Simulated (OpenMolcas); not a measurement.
**OCS (carbonyl sulfide): a chain of runs**

We compute a single-point energy (HF/STO-3G), then the energy (CASSCF(2,2)/STO-3G), then a single-point energy (CASPT2(2,2)/STO-3G), then a single-point energy (SC-NEVPT2(2,2)/STO-3G), then the energy (MRCI(2,2)/STO-3G) of OCS (carbonyl sulfide). 

Program for the calculation: OpenMolcas 26.06.

3 further runs of the same task are left out: 2 that didn't finish, 1 set aside as unsound or not needed.

**What is known from experiment.**

Microwave absorption spectroscopy gives ground-state bond lengths of $116 \pm 2$ pm for O–C and $156 \pm 3$ pm for C–S, quoted from earlier work [4]. These margins are unusually wide for microwave work on so small a molecule.

Laser-induced electron diffraction images the molecule within femtoseconds of ionization. For a cold beam of nearly pure ground-state OCS, a fit of scattering theory to the data gives $115 \pm 3$ pm for O–C and $155 \pm 4$ pm for C–S [4]. Both agree with the microwave values within the uncertainties. Freeing the O–S distance in the fit gives 270 pm, which the source takes as a linear molecule without sign of stretching [4].

Infrared spectroscopy of ices gives band positions for OCS in condensed surroundings. The C–O stretch lies at $2049\ \mathrm{cm^{-1}}$ in solid OCS on compact amorphous solid water at 10 K [2], and near $2040\ \mathrm{cm^{-1}}$ for OCS formed in irradiated CO:H$_2$S ice at 6 and 25 K [3]. In irradiated $^{13}$C$^{18}$O:CS$_2$ ice at 7 K, $^{18}$O$^{13}$CS is clearly identified at $1955\ \mathrm{cm^{-1}}$, whereas the $^{18}$OCS feature at $2009\ \mathrm{cm^{-1}}$ overlaps with C$_3$S$_2$ bands [3]. A band at $860\ \mathrm{cm^{-1}}$, seen when OCS and H atoms are codeposited on the water ice at 10 K, is assigned to the C–S stretch [2]. A harmonic calculation on the free molecule should place the C–O stretch higher, because anharmonicity lowers the fundamental by roughly $30\ \mathrm{cm^{-1}}$ and the ice lowers it further.

Infrared measurements in liquid argon give complexation enthalpies, from which energies for the isolated tetrel-bonded complexes are derived with large computed solvation, thermal and zero-point corrections: $-14.1 \pm 0.9$ kJ/mol with trimethylamine and $-13.6 \pm 1.2$ kJ/mol with dimethyl ether [1]. The difference lies within the uncertainties.

The experimental dipole moment, quoted from earlier work, is 0.715 D, described as pointing from O to S [1].

Sources

[1] "A Combined Experimental/Quantum-Chemical Study of Tetrel, Pnictogen, and Chalcogen Bonds of Linear Triatomic Molecules" (2021, doi:10.3390/molecules26226767)
[2] "Successive H-atom addition to solid OCS on compact amorphous solid water" (2021, arXiv:2109.02296)
[3] "Ice origins of OCS and chemistry of CS2-bearing ice mantles" (2024, arXiv:2410.07736)
[4] "Atomic-resolution imaging of carbonyl sulfide by laser-induced electron diffraction" (2019, arXiv:1905.03541)

This is context; the session makes no direct comparison.

**1. The system as given**

The species is OCS (3 atoms), meant as a singlet with charge 0. As SMILES, `O=C=S`. The O1–C2 distance was set to 1.729 Å, away from the relaxed value.

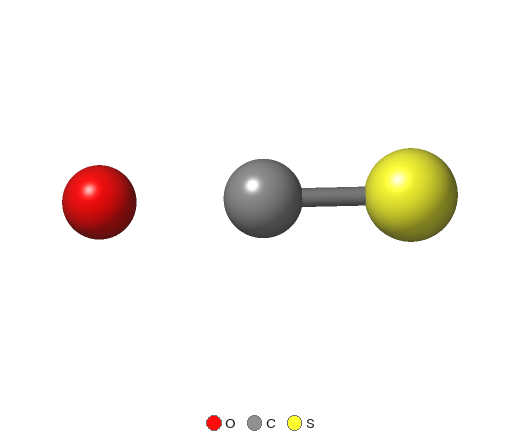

The structure, seen from a chosen angle (oxygen red, carbon grey, sulfur yellow).

**2. A single-point energy at HF/STO-3G (run 1)**

Contents of geom.xyz:

```xyz
3

O      1.334629     0.990725     0.842694
C      0.096740     0.071800     0.061080
S     -1.018720    -0.756210    -0.643230
```

Contents of step1.inp:

```
&GATEWAY
BasLib=$CurrDir
Coord=geom.xyz
Basis=STO-3G
Group=NoSym
&SEWARD
&SCF
PrOrbitals=1 1
```

The basis set STO-3G is read from a file made from the Basis Set Exchange's data (not shown).

Launch:

```sh
export MOLCAS_MEM=1860
pymolcas step1.inp > step1.log
```

Standard output:

```text
--- Start Module: gateway ---
[...]
--- Stop Module: gateway /rc=_RC_ALL_IS_WELL_ ---
--- Start Module: seward ---
[...]
      Basis functions           19
--- Stop Module: seward /rc=_RC_ALL_IS_WELL_ ---
--- Start Module: scf ---
[...]
       Convergence after  15 Iterations
[...]
::    Total SCF energy                               -504.2035553186
[...]
      Total spin, S                                     0.0000000000
[...]
      Total electronic charge=   30.000000
      Total            charge=   -0.000000
[...]
      Dipole Moment (debye):
      Origin of the operator (angstrom)=   -0.1678   -0.1246   -0.1060
                   X= -1.9783E+00               Y= -1.4685E+00               Z= -1.2491E+00           Total=  2.7624E+00
      Quadrupole Moment (debye*angstrom):
[...]
--- Stop Module: scf /rc=_RC_ALL_IS_WELL_ ---
[...]
```

Run time: 1.2 s. Hardware: 1 thread of Intel Xeon 6975P-C (Granite Rapids), shared host; peak memory 0.37 GiB.

**3. The energy at CASSCF(2,2)/STO-3G (run 2)**

geom.xyz is that of step 2.

Contents of step2.input:

```
&GATEWAY
BasLib
$CurrDir
Coord
geom.xyz
Basis
STO-3G
Group
NoSym
&SEWARD
&RASSCF
FileOrb
$CurrDir/step1.ScfOrb
Spin
1
Nactel
2 0 0
Inactive
14
Ras2
2
OrbListing
Nothing
```

The basis set STO-3G is read from a file made from the Basis Set Exchange's data (not shown).

Launch:

```sh
export MOLCAS_MEM=1860
pymolcas step2.input > step2.log
```

Standard output:

```text
--- Start Module: gateway ---
[...]
--- Stop Module: gateway /rc=_RC_ALL_IS_WELL_ ---
--- Start Module: seward ---
[...]
      Basis functions           19
--- Stop Module: seward /rc=_RC_ALL_IS_WELL_ ---
--- Start Module: rasscf ---
[...]
      Number of active orbitals                  2
[...]
      Spin quantum number                      0.0
[...]
      Active orbitals                            2
[...]
      Number of CSFs                             3
[...]
      Number of root(s) required                 1
[...]
      Convergence after 24 iterations
[...]
      printout of CI-coefficients larger than  0.05 for root  1
      energy=    -504.231331
      conf/sym  11     Coeff  Weight
             1  20   0.97505 0.95072
             3  02  -0.22198 0.04928
      Natural orbitals and occupation numbers for root  1
      sym 1:   1.901450   0.098550
      ************************************************************************************************************************
      *                                                    Final results                                                     *
[...]
::    RASSCF root number  1 Total energy:   -504.23133124
[...]
      Total electronic charge=   30.000000
      Total            charge=   -0.000000
[...]
      Dipole Moment (debye):
      Origin of the operator (angstrom)=   -0.1678   -0.1246   -0.1060
                   X= -2.4116E+00               Y= -1.7902E+00               Z= -1.5227E+00           Total=  3.3674E+00
      Quadrupole Moment (debye*angstrom):
[...]
--- Stop Module: rasscf /rc=_RC_ALL_IS_WELL_ ---
[...]
```

It took 1.3 s on 1 thread of Intel Xeon 6975P-C (Granite Rapids), shared host; peak memory 0.37 GiB.

**4. The energy at CASPT2(2,2)/STO-3G (run 3)**

geom.xyz is that of step 3.

Contents of step3.input:

```
* COS CASPT2

&GATEWAY
 BASLIB = $CurrDir
 COORD = geom.xyz
 BASIS = STO-3G
 GROUP = NoSym

&SEWARD

&RASSCF
 FILEORB = $CurrDir/step2.RasOrb
 SPIN = 1
 NACTEL = 2 0 0
 INACTIVE = 14
 RAS2 = 2
 ORBLISTING = Nothing

&CASPT2
 IMAGINARY = 0.1
 FROZEN = 7
```

The basis set STO-3G is read from a file made from the Basis Set Exchange's data (not shown).

Launch:

```sh
export MOLCAS_MEM=1860
pymolcas step3.input > step3.log
```

Standard output:

```text
--- Start Module: gateway ---
[...]
--- Stop Module: gateway /rc=_RC_ALL_IS_WELL_ ---
[...]
      Basis functions           19
[...]
--- Start Module: rasscf ---
[...]
      Number of active orbitals                  2
[...]
      Spin quantum number                      0.0
[...]
      Active orbitals                            2
[...]
      Number of CSFs                             3
[...]
      Number of root(s) required                 1
[...]
      Convergence after  4 iterations
[...]
      printout of CI-coefficients larger than  0.05 for root  1
      energy=    -504.231331
      conf/sym  11     Coeff  Weight
             1  20   0.97506 0.95074
             3  02  -0.22194 0.04926
      Natural orbitals and occupation numbers for root  1
      sym 1:   1.901483   0.098517
      ************************************************************************************************************************
      *                                                    Final results                                                     *
[...]
::    RASSCF root number  1 Total energy:   -504.23133125
[...]
      Total electronic charge=   30.000000
      Total            charge=   -0.000000
[...]
      Dipole Moment (debye):
      Origin of the operator (angstrom)=   -0.1678   -0.1246   -0.1060
                   X= -2.4119E+00               Y= -1.7904E+00               Z= -1.5229E+00           Total=  3.3678E+00
      Quadrupole Moment (debye*angstrom):
[...]
--- Stop Module: rasscf /rc=_RC_ALL_IS_WELL_ ---
--- Start Module: caspt2 ---
[...]
      E2 (Variational):          -0.1274607706
      Total energy:            -504.3587920183
[...]
      Reference weight:           0.92366
[...]
::    CASPT2 Root  1     Total energy:   -504.35879202
[...]
--- Stop Module: caspt2 /rc=_RC_ALL_IS_WELL_ ---
[...]
```

Wall time 1.1 s (1 thread of Intel Xeon 6975P-C (Granite Rapids), shared host); peak memory 0.37 GiB.

**5. The energy at SC-NEVPT2(2,2)/STO-3G (run 4)**

geom.xyz is that of step 4.

Contents of step4.input:

```
* COS NEVPT2
>>> EXPORT MOLCAS_PRINT=2

&GATEWAY
  BasLib = $CurrDir
  Coord = geom.xyz
  Basis = STO-3G
  Group = NoSym

&SEWARD

&RASSCF
  FileOrb = $CurrDir/step2.RasOrb
  Spin = 1
  Nactel = 2 0 0
  Inactive = 14
  Ras2 = 2
  OrbListing = Nothing

&CASPT2
  SC-NEVPT2
  Frozen = 7
```

The basis set STO-3G is read from a file made from the Basis Set Exchange's data (not shown).

Launch:

```sh
export MOLCAS_MEM=1860
pymolcas step4.input > step4.log
```

Standard output:

```text
--- Start Module: gateway ---
[...]
--- Stop Module: gateway /rc=_RC_ALL_IS_WELL_ ---
[...]
      Basis functions           19
[...]
--- Start Module: rasscf ---
[...]
      Number of active orbitals                  2
[...]
      Spin quantum number                      0.0
[...]
      Active orbitals                            2
[...]
      Number of CSFs                             3
[...]
      Number of root(s) required                 1
[...]
      Convergence after  4 iterations
[...]
      printout of CI-coefficients larger than  0.05 for root  1
      energy=    -504.231331
      conf/sym  11     Coeff  Weight
             1  20   0.97506 0.95074
             3  02  -0.22194 0.04926
      Natural orbitals and occupation numbers for root  1
      sym 1:   1.901483   0.098517
      ************************************************************************************************************************
      *                                                    Final results                                                     *
[...]
::    RASSCF root number  1 Total energy:   -504.23133125
[...]
      Total electronic charge=   30.000000
      Total            charge=   -0.000000
[...]
      Dipole Moment (debye):
      Origin of the operator (angstrom)=   -0.1678   -0.1246   -0.1060
                   X= -2.4119E+00               Y= -1.7904E+00               Z= -1.5229E+00           Total=  3.3678E+00
      Quadrupole Moment (debye*angstrom):
[...]
--- Stop Module: rasscf /rc=_RC_ALL_IS_WELL_ ---
--- Start Module: caspt2 ---
[...]
      E2 (Variational):          -0.1321313695
[...]
      E2 (Variational):          -0.1318007438
      Total energy:            -504.3631319914
[...]
      Reference weight:           0.91746
[...]
::    SC-NEVPT2 Root  1     Total energy:   -504.36313199
[...]
--- Stop Module: caspt2 /rc=_RC_ALL_IS_WELL_ ---
[...]
```

Run time: 1.1 s. Hardware: 1 thread of Intel Xeon 6975P-C (Granite Rapids), shared host; peak memory 0.37 GiB.

**6. A single-point energy at MRCI(2,2)/STO-3G (run 5)**

geom.xyz is that of step 5.

Contents of step5.input:

```
* COS MRCI
&GATEWAY
BasLib
$CurrDir
Coord
geom.xyz
Basis
STO-3G
Group
NoSym
&SEWARD
&RASSCF
FileOrb
$CurrDir/step2.RasOrb
Spin
1
Nactel
2 0 0
Inactive
14
Ras2
2
OrbListing
Nothing
&MOTRA
LumOrb
Frozen
7
&GUGA
Electrons
16
Spin
1
Inactive
7
Active
2
CIAll
1
&MRCI
SDCI
```

The basis set STO-3G is read from a file made from the Basis Set Exchange's data (not shown).

Launch:

```sh
export MOLCAS_MEM=1860
pymolcas step5.input > step5.log
```

Standard output:

```text
--- Start Module: gateway ---
[...]
--- Stop Module: gateway /rc=_RC_ALL_IS_WELL_ ---
[...]
      Basis functions           19
[...]
      Number of active orbitals                  2
[...]
      Spin quantum number                      0.0
[...]
      Active orbitals                            2
[...]
      Number of CSFs                             3
[...]
      Number of root(s) required                 1
[...]
      Convergence after  4 iterations
[...]
      printout of CI-coefficients larger than  0.05 for root  1
      energy=    -504.231331
      conf/sym  11     Coeff  Weight
             1  20   0.97506 0.95074
             3  02  -0.22194 0.04926
      Natural orbitals and occupation numbers for root  1
      sym 1:   1.901483   0.098517
      ************************************************************************************************************************
      *                                                    Final results                                                     *
[...]
::    RASSCF root number  1 Total energy:   -504.23133125
[...]
      Dipole Moment (debye):
      Origin of the operator (angstrom)=   -0.1678   -0.1246   -0.1060
                   X= -2.4119E+00               Y= -1.7904E+00               Z= -1.5229E+00           Total=  3.3678E+00
      Quadrupole Moment (debye*angstrom):
[...]
--- Start Module: guga ---
[...]
--- Stop Module: guga /rc=_RC_ALL_IS_WELL_ ---
[...]
       (But an ACPF correction will be computed)
       USE THE DEFAULT ACPF G-VALUE GFAC=  0.12500000000000000
[...]
                      CI ENERGY:  -504.40289701
[...]
                ACPF CORRECTION:    -0.05257543
[...]
      Total electronic charge=   30.000000
      Total            charge=   -0.000000
[...]
     ACPF CORRECTION:     -0.05257543
[...]
  CI State   1     Total energy:   -504.40289701     QDav:     -0.06283708     QACPF:     -0.05257543
[...]
```

It took 1.2 s on 1 thread of Intel Xeon 6975P-C (Granite Rapids), shared host; peak memory 0.37 GiB.

**7. Summary of results**

| quantity | value |
| --- | --- |
| run 1, HF/STO-3G: total energy | -504.20356 Eh |
| run 1, HF/STO-3G: dipole moment | 2.76 D |
| run 1, HF/STO-3G: HOMO energy | -7.76 eV |
| run 1, HF/STO-3G: LUMO energy | 5.43 eV |
| run 1, HF/STO-3G: HOMO–LUMO gap | 13.20 eV |
| run 2, CASSCF(2,2)/STO-3G | no result (a known fault or a wrong state: its values are left out) |
| run 3, CASPT2(2,2)/STO-3G | no result (a known fault or a wrong state: its values are left out) |
| run 4, SC-NEVPT2(2,2)/STO-3G | no result (a known fault or a wrong state: its values are left out) |
| run 5, MRCI(2,2)/STO-3G | no result (a known fault or a wrong state: its values are left out) |

Mulliken charges (run 1, HF/STO-3G) run from -0.18 on O1 to +0.19 on S3; they depend strongly on the basis. 4 of the 5 runs ended normally but are set aside, since settings or state are in doubt.
